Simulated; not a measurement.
# Sr_Al in AlN: formation energy and charge states

Sr on an Al site (Sr_Al) in AlN (P6₃mc), in a supercell of 72 atoms. The total energies were computed with r²SCAN. Formation energies are given with chemical potentials of the pure elements. For Al that is the Al-rich limit. Other conditions shift all charge states alike, by an amount that depends on the compounds of Sr too. Each straight piece belongs to one charge state, whose charge is the slope; dots mark the transition levels.

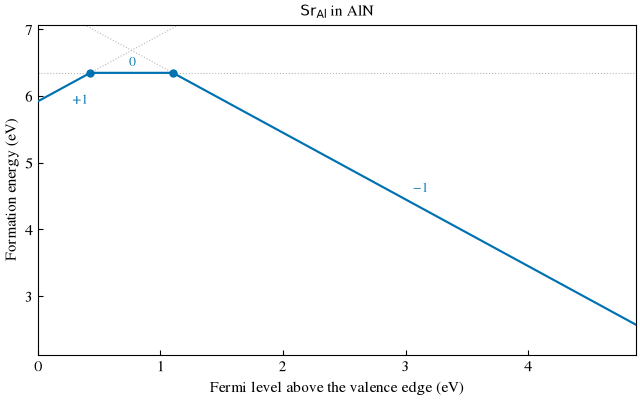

From the valence edge to the conduction edge the lowest charge state goes +1 → 0 → −1. The transition levels are ε(+1/0) = 0.43 eV and ε(0/−1) = 1.10 eV, counted from the valence edge.

| charge state | formation energy at the valence edge (eV) | at the conduction edge (eV) |
| --- | --- | --- |
| +1 | 5.92 | 10.80 |
| 0 | 6.35 | 6.35 |
| −1 | 7.45 | 2.57 |

Charge states from +1 to −1 were run. The corrections for finite cell size reach 0.48 eV. The gap is 4.88 eV in r²SCAN, as a rule still less than the measured one. The chemical potential of Sr is that of the pure element; where a compound with the host's elements holds it more firmly, the true limit is lower, which raises all these energies alike and leaves the levels alone.

Measured cost of this study's runs, whether or not they are used above, all on 4 threads of Arm Neoverse V1, shared host:

| run | level | formula | atoms | charge | k-mesh | cutoff | runs | wall time |
| --- | --- | --- | --- | --- | --- | --- | --- | --- |
| relaxation of atoms | r2SCAN | SrAl35N36 | 72 | -1 | 1×1×1 | 500 eV | 1 | 2 min |
| relaxation of atoms | r2SCAN, spin-polarised | SrAl35N36 | 72 | 0 | 1×1×1 | 500 eV | 1 | 5.3 min |
| relaxation of atoms | r2SCAN | SrAl35N36 | 72 | +1 | 1×1×1 | 500 eV | 1 | 3.4 min |
| relaxation of atoms | r2SCAN, spin-polarised | SrAl35N36 | 72 | +1 | 1×1×1 | 500 eV | 1 | 8.2 min |
| relaxation of atoms and bands | r2SCAN | AlN | 8 | 0 | 3×3×1 | 500 eV | 1 | 11 s |
| SCF, from a saved state | r2SCAN | SrAl35N36 | 72 | -1 | 2×2×2 | 500 eV | 1 | 83 s |
| SCF, from a saved state | r2SCAN, spin-polarised | SrAl35N36 | 72 | 0 | 2×2×2 | 500 eV | 3 | 4.3 to 7 min each |
| SCF and fields at the nuclei, from a saved state | r2SCAN, spin-polarised | SrAl35N36 | 72 | 0 | 2×2×2 | 500 eV | 1 | 3.2 min |
| SCF, from a saved state | r2SCAN | SrAl35N36 | 72 | +1 | 2×2×2 | 500 eV | 1 | 1.8 min |
| SCF and fields at the nuclei, from a saved state | r2SCAN, spin-polarised | SrAl35N36 | 72 | +1 | 2×2×2 | 500 eV | 1 | 3.9 min |
| SCF and bands | r2SCAN | AlN | 8 | 0 | 6×6×2 | 500 eV | 1 | 7.8 s |
| place-levels (post-processing) | r2SCAN | SrAl35N36 | 72 | 0 | – | – | 1 | 0.54 s |

Each time is that of one step. Some steps read the files of earlier runs, which need not all be listed here.
